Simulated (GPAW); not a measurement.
# Momentum dependence of losses in GaP

GaP, cubic, space group F4̄3m (No. 216); a = 5.451 Å. GPAW computed the loss function with PBE in the random-phase approximation, with local fields, on 11 × 11 × 11 k-points and with Lorentzian lines of 0.30 eV full width. Each curve belongs to one momentum that the fast electron hands over, and is widened by a Gaussian of 0.8 eV, much as a spectrometer would do.

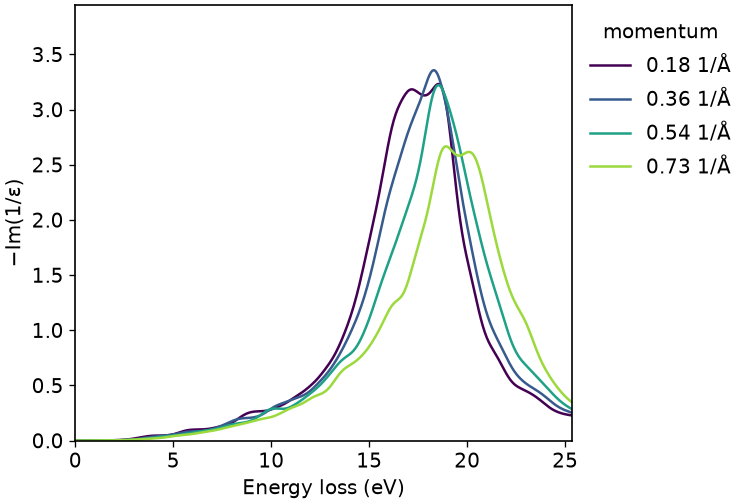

| momentum (1/Å) | highest point (eV) | its height |
| --- | --- | --- |
| 0.18 | 18.6 | 3.23 |
| 0.36 | 18.3 | 3.36 |
| 0.54 | 18.6 | 3.22 |
| 0.73 | 18.9 | 2.67 |

The highest point hardly moves, staying within 0.6 eV, while its height goes from 3.23 to 2.67. The momentum points along a body diagonal of the cube.

Small ripples in the curves can come from the mesh.

Wall times in the study that this comes from, which may hold more runs than are used here (GPAW, PBE, GaP, 2 atoms, cutoff 500 eV), all on 1 thread of Arm Neoverse V1, shared host:

| run | k-mesh | local-field cutoff | wall time |
| --- | --- | --- | --- |
| SCF | 7×7×7 | – | 3.7 s |
| states at fixed density | 11×11×11 | – | 22 s |
| loss spectrum | 11×11×11 | 50 eV | 21 s |

Each time is that of one step. Some steps read the files of earlier runs, which need not all be listed here.
